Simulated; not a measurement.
Band-structure calculation, with input and output: Mo₂C

Mo₂C (12 atoms in the cell), computed with DFT LDA, scalar-relativistic, plane waves, PAW, no spin polarisation.

The structure derives from an entry of the Crystallography Open Database. Figures and captions count atoms from 1; the log counts them from 0 in places.

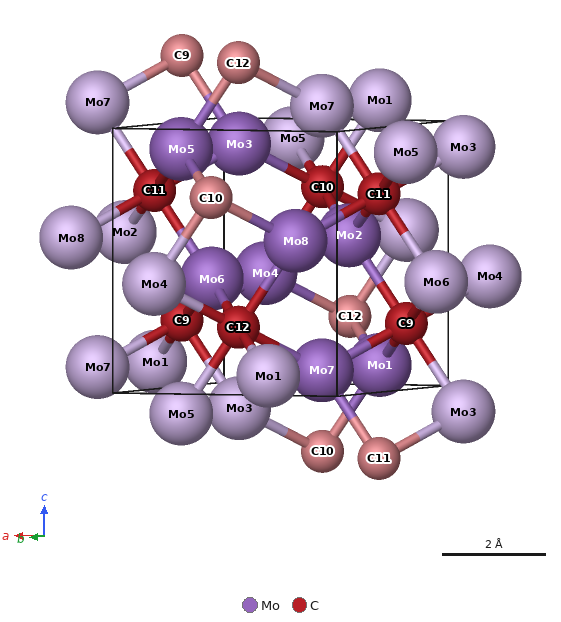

*The structure (ball-and-stick view of the cell of the calculation, seen at an oblique angle; neighbours outside the cell are drawn fainter; atoms are numbered from 1 in the order of the input). An atom can appear more than once, as a periodic image.*

Near neighbours in the periodic cell (some may lie outside the picture): Mo has 3 C at 2.07 to 2.10 Å; C has 6 Mo at 2.07 to 2.10 Å.

### Input
```yaml
crystal:
  lattice:
    - [4.6825348184, 0.0, 0.0]
    - [0.0, 5.9748591515, 0.0]
    - [0.0, 0.0, 5.1500571659]
  atoms:
    - { symbol: Mo, position: [0.2453431859, 0.1222558623, 0.0796078807] }
    - { symbol: Mo, position: [0.2546568141, 0.3777441377, 0.5796078807] }
    - { symbol: Mo, position: [0.7453431859, 0.3777441377, 0.9203921193] }
    - { symbol: Mo, position: [0.7546568141, 0.1222558623, 0.4203921193] }
    - { symbol: Mo, position: [0.7546568141, 0.8777441377, 0.9203921193] }
    - { symbol: Mo, position: [0.7453431859, 0.6222558623, 0.4203921193] }
    - { symbol: Mo, position: [0.2546568141, 0.6222558623, 0.0796078807] }
    - { symbol: Mo, position: [0.2453431859, 0.8777441377, 0.5796078807] }
    - { symbol: C, position: [0.0, 0.377218361, 0.25] }
    - { symbol: C, position: [0.5, 0.122781639, 0.75] }
    - { symbol: C, position: [0.0, 0.622781639, 0.75] }
    - { symbol: C, position: [0.5, 0.877218361, 0.25] }
basis:
  ecutwfc: 420
kpoints:
  mp_grid: { grid: [8, 6, 8] }
  band_path:
    path:
      - [[0.0, 0.0, 0.0], [0.5, 0.0, 0.0], [0.5, 0.5, 0.0], [0.0, 0.5, 0.0], [0.0, 0.0, 0.0], [0.0, 0.0, 0.5], [0.5, 0.0, 0.5], [0.5, 0.5, 0.5], [0.0, 0.5, 0.5], [0.0, 0.0, 0.5]]
      - [[0.5, 0.0, 0.0], [0.5, 0.0, 0.5]]
      - [[0.0, 0.5, 0.0], [0.0, 0.5, 0.5]]
      - [[0.5, 0.5, 0.0], [0.5, 0.5, 0.5]]
    npoints: 10
hamiltonian:
  xc: lda
scf:
  occupations: { method: gaussian, width: 0.1 }
  n_extra_bands: 30
output:
  forces: true
  stress: true
  eigenvalues: true
  populations: true
  dos: { projected: true, de: 0.02, nscf_kmesh: { grid: [12, 9, 12] } }
  bader: false
```

Machine: 4 threads of Intel Xeon @ 2.50GHz (Skylake/Cascade Lake), 189 GiB of memory available, shared host.

Launch command:
```bash
dft run input.yaml --threads 4 --pin off --max-ram 10240MiB --backend cpu --events-out ev --progress --plain --runs-dir out
```

### What the program printed
```
scf.n_extra_bands = 30 over 64 filled bands (N_el = 128.0): the run solves 94 bands
Engine: dft, x86_64-unknown-linux-gnu
Pseudopotentials: kind: paw
Pseudopotential: Mo, paw, valence charge 14, recommended cutoff 420 eV (normal), Mo.paw
Pseudopotential: C, paw, valence charge 4, recommended cutoff 420 eV (normal), C.paw
Functional definition: SPW92
  exchange = slater_x
  correlation = pw_c
Crystal: 12 atoms, lattice volume = 144.086 Å³
Basis set: ecut = 420 eV, 2825 PW (Γ)
Bands: 94, of which v1, the nominal top of the filled ones, is band 64 counted from 1 (63 counted from 0)
Symmetry: 8 space group operations
Space group: Pbcn (ITA 60), of the structure as read, at distance tolerance 5.2e-5 Å
k-points: 100 of 384
Non-local potential: Mo, projectors of the file, l = 0: 3, l = 1: 2, l = 2: 2, l = 3: 1
Non-local potential: C, projectors of the file, l = 0: 2, l = 1: 2, l = 2: 1
PAW form: soft (Blöchl's): semilocal exchange-correlation on the pseudo side does not see the compensation charge
PAW frozen core: Mo, regenerated for the run's functional, and the local potential with it (the file was generated under x = pbe(κ = 0.804, μ = 0.2195149727645171), c = pbe(β = 0.06672455060314922))
PAW frozen core: C, regenerated for the run's functional, and the local potential with it (the file was generated under x = pbe(κ = 0.804, μ = 0.2195149727645171), c = pbe(β = 0.06672455060314922))
PAW one-centre angular grid: Mo, 590 points (default); XC on 64 Gauss nodes
PAW one-centre angular grid: C, 110 points (default); XC on 64 Gauss nodes
Initial density: superposition of atomic densities (neutral atoms: chi_scale 0, normalization atom), corrected by the library's trained network
Initial wavefunctions: pseudopotential atomic-orbital guess
Functional: x = slater, c = lda
SCF iter   1: F=—  HF=-39717.253806 eV  |F-HF|=—  |Δ(HF+E_count)|=         —  Δρ=8.22e-3  dr2=4.38e-2  ethr=1.77e-3  ⟨swp⟩=5.0  Hψ=37478  notcnv=0  defer=451
preconditioner: auto → Kerker (q_TF=auto, 2.675 Å⁻¹)  [metal: Δε(μ)=0.031 eV  Ē_g=8.704 eV  σ=0.100 eV  W_gap=0.18  n_scr=42 (ndim 8)  ℏωp=24.7 eV  f_vac=0.000  D(μ)=6.06/eV (n_scr^D=44)]
SCF iter   2: F=—  HF=-39717.249011 eV  |F-HF|=—  |Δ(HF+E_count)|=   4.80e-3  Δρ=4.61e-3  dr2=1.47e-2  ethr=3.42e-5  ⟨swp⟩=1.3  Hψ=11005  notcnv=0  defer=684
SCF iter   3: F=—  HF=-39717.246464 eV  |F-HF|=—  |Δ(HF+E_count)|=   2.55e-3  Δρ=4.27e-4  dr2=2.63e-4  ethr=1.15e-5  ⟨swp⟩=2.0  Hψ=10285  notcnv=0  defer=684
SCF iter   4: F=—  HF=-39717.246409 eV  |F-HF|=—  |Δ(HF+E_count)|=   5.47e-5  Δρ=7.63e-5  dr2=3.05e-6  ethr=2.06e-7  ⟨swp⟩=2.0  Hψ=10367  notcnv=0  defer=684
SCF iter   5: F=—  HF=-39717.246406 eV  |F-HF|=—  |Δ(HF+E_count)|=   2.74e-6  Δρ=1.42e-5  dr2=2.37e-7  ethr=2.38e-9  ⟨swp⟩=2.4  Hψ=13488  notcnv=0  defer=684
SCF iter   6: F=-39717.246406 eV  HF=-39717.246406 eV  |F-HF|=2.47e-9  |Δ(HF+E_count)|=   4.75e-8  Δρ=2.46e-6  dr2=6.34e-9  ethr=7.81e-11  ⟨swp⟩=9.5  Hψ=40243  notcnv=0
SCF 1 converged in 6 iterations: F = -39717.246406 eV  dr2 = 6.34e-9
  greatest PAW one-centre occupation: 0.999 electrons in one spin orbital (limit 2), on the Mo atom at site 7 (counted from 0), in its partial waves of l = 0
```

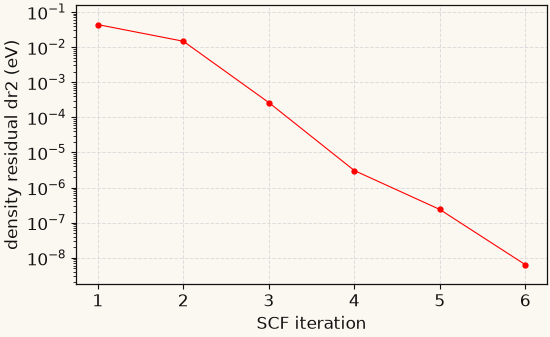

*Convergence of the self-consistent field: density residual dr2 against the SCF iteration.*

The residual falls at every step.

```
NSCF: frozen V_eff on 124 k-points
NSCF: frozen V_eff on 245 k-points
SCF converged after 6 iterations
Free energy (F): -39717.246406 eV
Harris-Foulkes:  -39717.246406 eV  (|F-HF|=2.47e-9)
Internal energy: -39717.215621 eV  (E = F + TS)
E sigma→0 (E₀):  -39717.231013 eV
Entropy (-TS):   -0.030786 eV (-2.565 meV/atom)
Fermi energy:    20.356640 eV
--- Per-component energies (eV) ---
  E_band       = -373.628872
  E_kinetic    = 3908.122260
  E_local      = -6692.802047  (includes V_loc(G=0)·N_el)
  E_nonlocal   = 1289.416175
  E_hartree    = 2203.602322
  E_xc         = -1660.173258
  E_vxc        = -2079.604852  (∫ρ·V_xc dr)
  E_paw        = -25079.991524  (= ΣΔE_a)
  E_vpaw       = -1205.965780  (= ΣTr[D̂ρ^β])
  E_aug_tail   = 0.000146  (compensation charges beyond the density's cutoff)
  E_ewald      = -13689.423555
  E_core_change = 4.033860  (= ΣΔE_core)
  E_smearing   = -0.030786  (= −TS)
  E_closure    = 0.000000  (closes the sum)
  Σ components = -39717.246406   (vs F -39717.246406, Δ=0.00e0)
--- Forces (eV/Å), atoms counted from 1 ---
  atom   1  Mo    -0.00123257     0.00027658     0.00295821
  atom   2  Mo     0.00123257    -0.00027658     0.00295821
  atom   3  Mo    -0.00123257    -0.00027658    -0.00295821
  atom   4  Mo     0.00123257     0.00027658    -0.00295821
  atom   5  Mo     0.00123257    -0.00027658    -0.00295821
  atom   6  Mo    -0.00123257     0.00027658    -0.00295821
  atom   7  Mo     0.00123257     0.00027658     0.00295821
  atom   8  Mo    -0.00123257    -0.00027658     0.00295821
  atom   9  C     -0.00000000    -0.00035462     0.00000000
  atom  10  C      0.00000000     0.00035462     0.00000000
  atom  11  C      0.00000000     0.00035462     0.00000000
  atom  12  C      0.00000000    -0.00035462     0.00000000
  max |Σ_I F_I| component: 2.60e-18 eV/Å
--- Stress (GPa, compression-positive) ---
       -0.006208       0.000000       0.000000
        0.000000      -0.012969       0.000000
        0.000000       0.000000       0.004102
  P = ⅓ Tr σ = -0.0050 GPa (-0.050 kbar)
--- Band table (eV; the first three rows and the last of 100) ---
  k-point 0: bands = ["-40.9375", "-40.7981", "-40.7950", "-40.7837", "-40.7614", "-40.7375", "-40.7349", "-40.7278", "-15.7770", "-15.5557", "-15.3734", "-15.3699", "-15.3054", "-15.2847", "-15.2420", "-15.1769", "-15.1421", "-15.0998", "-15.0291", "-15.0168", "-14.9222", "-14.9155", "-14.9115", "-14.9112", "-14.9035", "-14.7328", "-14.6826", "-14.6748", "-14.6497", "-14.5319", "-14.5275", "-14.4700", "6.9640", "8.6153", "8.6513", "9.4850", "12.8195", "12.9355", "13.6191", "14.3844", "14.4545", "14.7012", "14.7207", "15.2844", "15.5723", "15.7264", "15.7781", "15.9285", "16.2760", "16.4368", "16.6155", "17.2329", "17.4077", "17.4696", "17.7009", "17.7282", "18.6466", "18.8011", "19.0014", "19.1151", "19.1887", "19.1923", "19.5581", "19.6903", "19.7031", "20.9029", "21.2419", "21.2973", "21.4269", "21.5826", "22.0552", "22.6057", "22.8503", "22.8745", "23.2245", "23.4804", "23.6976", "23.8835", "23.9370", "23.9764", "24.2336", "24.7081", "24.7337", "24.9565", "25.0686", "25.4775", "25.7713", "25.9704", "26.5571", "27.9200", "28.4382", "28.8793", "29.4609", "30.6835"]
  k-point 1: bands = ["-40.9328", "-40.8020", "-40.7975", "-40.7842", "-40.7595", "-40.7374", "-40.7350", "-40.7275", "-15.7682", "-15.5304", "-15.4459", "-15.3170", "-15.2832", "-15.2819", "-15.2716", "-15.1792", "-15.1552", "-15.1429", "-15.0228", "-14.9929", "-14.9317", "-14.9209", "-14.8951", "-14.8947", "-14.8642", "-14.7571", "-14.6891", "-14.6625", "-14.6598", "-14.5350", "-14.5320", "-14.4734", "7.0356", "8.5987", "8.6480", "9.4522", "12.8490", "13.0298", "13.5325", "14.0141", "14.3339", "14.7102", "15.0758", "15.3691", "15.5378", "15.7427", "15.8001", "15.9261", "16.1813", "16.3686", "16.5139", "17.1465", "17.4638", "17.4758", "17.8225", "17.8250", "18.4191", "18.8328", "19.0655", "19.1109", "19.1340", "19.1422", "19.2942", "19.7780", "20.1700", "21.1298", "21.3137", "21.4062", "21.5912", "21.6012", "21.7709", "22.6290", "22.6467", "22.8169", "23.1485", "23.1760", "23.5078", "23.7252", "24.2588", "24.2634", "24.5802", "24.7167", "24.7271", "24.9850", "25.0256", "25.5736", "25.8236", "25.8604", "26.5648", "27.7042", "28.4737", "28.6561", "29.1916", "30.8150"]
  k-point 2: bands = ["-40.9191", "-40.8204", "-40.7959", "-40.7857", "-40.7542", "-40.7371", "-40.7353", "-40.7284", "-15.7427", "-15.5228", "-15.4597", "-15.3119", "-15.2987", "-15.2750", "-15.2245", "-15.2221", "-15.2203", "-15.1415", "-14.9973", "-14.9711", "-14.9581", "-14.9167", "-14.8837", "-14.8418", "-14.8108", "-14.8049", "-14.7371", "-14.6865", "-14.6171", "-14.5461", "-14.5338", "-14.4836", "7.2375", "8.4417", "8.7414", "9.3583", "12.9389", "13.2689", "13.3356", "13.5800", "14.1172", "14.7109", "15.4561", "15.4819", "15.5087", "15.7573", "15.8762", "15.9558", "15.9843", "16.2087", "16.4453", "16.9371", "17.1910", "17.8238", "17.8336", "18.0406", "18.0712", "18.4359", "18.7317", "19.1596", "19.2406", "19.4345", "19.5938", "20.1274", "20.6514", "21.0130", "21.4566", "21.5487", "21.7437", "21.8005", "22.0377", "22.1238", "22.6270", "22.6507", "22.7562", "23.0793", "23.5547", "23.7635", "24.2956", "24.4050", "24.6433", "24.7064", "24.9697", "25.1087", "25.1817", "25.4467", "25.8060", "26.0608", "26.6056", "27.2721", "28.1092", "28.1487", "29.1069", "31.1170"]
  k-point 99: bands = ["-40.7888", "-40.7888", "-40.7888", "-40.7888", "-40.7808", "-40.7808", "-40.7808", "-40.7808", "-15.5261", "-15.5261", "-15.5261", "-15.5261", "-15.2590", "-15.2590", "-15.2590", "-15.2590", "-15.0152", "-15.0152", "-15.0152", "-15.0152", "-14.8593", "-14.8593", "-14.8593", "-14.8593", "-14.8068", "-14.8068", "-14.8068", "-14.8068", "-14.5912", "-14.5912", "-14.5912", "-14.5912", "8.4262", "8.4262", "8.4262", "8.4262", "13.8695", "13.8695", "13.8695", "13.8695", "14.7340", "14.7340", "14.7340", "14.7340", "15.6657", "15.6657", "15.6657", "15.6657", "17.0527", "17.0527", "17.0527", "17.0527", "17.3851", "17.3851", "17.3851", "17.3851", "18.6798", "18.6798", "18.6798", "18.6798", "19.4449", "19.4449", "19.4449", "19.4449", "19.6604", "19.6604", "19.6604", "19.6604", "22.1661", "22.1661", "22.1661", "22.1661", "22.4538", "22.4538", "22.4538", "22.4538", "22.7367", "22.7367", "22.7367", "22.7367", "25.3779", "25.3779", "25.3779", "25.3779", "26.6869", "26.6869", "26.6869", "26.6869", "28.1876", "28.1876", "28.1876", "28.1876", "29.3813", "29.3813"]
--- Löwdin populations: 12 sites ---
  site symbol       q [e]
     0     Mo     13.6419
     1     Mo     13.6419
     2     Mo     13.6419
     3     Mo     13.6419
     4     Mo     13.6419
     5     Mo     13.6419
     6     Mo     13.6419
     7     Mo     13.6419
     8      C      4.5714
     9      C      4.5714
    10      C      4.5714
    11      C      4.5714
  spilling = 0.004524 (of n_electrons = 128.000000)
```

### File populations.tsv
```
# site	symbol	l	j	q
# orbitals = lowdin
# n_electrons = 128.000000
# spilling = 0.004524
0	Mo	0_4S	-	1.939904
0	Mo	0_5S	-	0.565754
0	Mo	1_4P	-	5.980641
0	Mo	2_4D	-	5.155599
1	Mo	0_4S	-	1.939904
1	Mo	0_5S	-	0.565754
1	Mo	1_4P	-	5.980641
1	Mo	2_4D	-	5.155599
2	Mo	0_4S	-	1.939904
2	Mo	0_5S	-	0.565754
2	Mo	1_4P	-	5.980641
2	Mo	2_4D	-	5.155599
3	Mo	0_4S	-	1.939904
3	Mo	0_5S	-	0.565754
3	Mo	1_4P	-	5.980641
3	Mo	2_4D	-	5.155599
4	Mo	0_4S	-	1.939904
4	Mo	0_5S	-	0.565754
4	Mo	1_4P	-	5.980641
4	Mo	2_4D	-	5.155599
5	Mo	0_4S	-	1.939904
5	Mo	0_5S	-	0.565754
5	Mo	1_4P	-	5.980641
5	Mo	2_4D	-	5.155599
6	Mo	0_4S	-	1.939904
6	Mo	0_5S	-	0.565754
6	Mo	1_4P	-	5.980641
6	Mo	2_4D	-	5.155599
7	Mo	0_4S	-	1.939904
7	Mo	0_5S	-	0.565754
7	Mo	1_4P	-	5.980641
7	Mo	2_4D	-	5.155599
8	C	0_2S	-	1.236401
8	C	1_2P	-	3.335032
9	C	0_2S	-	1.236401
9	C	1_2P	-	3.335032
10	C	0_2S	-	1.236401
10	C	1_2P	-	3.335032
11	C	0_2S	-	1.236401
11	C	1_2P	-	3.335032
```

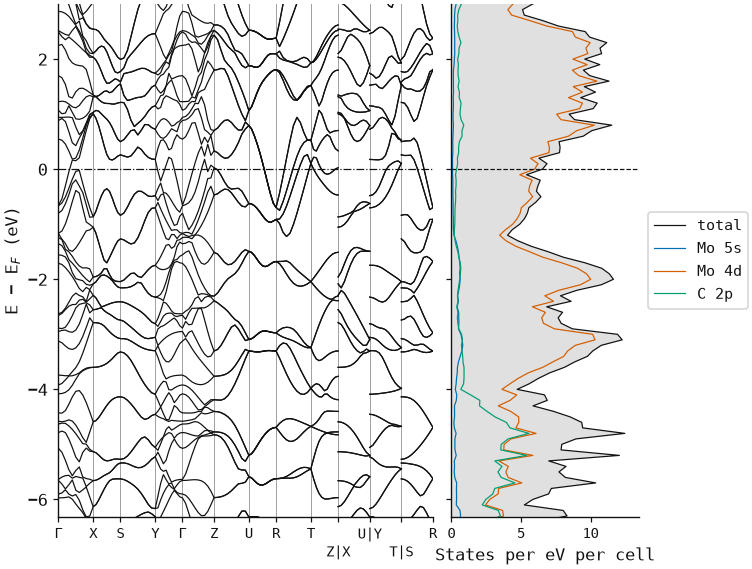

*Band structure along Γ–X–S–Y–Γ–Z–U–R–T–Z|X–U|Y–T|S–R and density of states (projected on Löwdin-orthogonalised atomic shells), with energies from the Fermi level.*

Bands cross the Fermi level: a metal at this level of theory.

### Key numbers

```tsv
quantity	value
outcome	converged
space group (tolerance 0.01 Å)	Pbcn (60)
electrons treated	128
free energy	−39717.2464 eV
Fermi energy	20.357 eV
gap on the k-point mesh	none (metallic)
pressure	−0.01 GPa
largest force (length of the vector)	0.003 eV/Å
wall time	1.8 min (CPU time 7 min)
peak memory	2.1 GiB
```
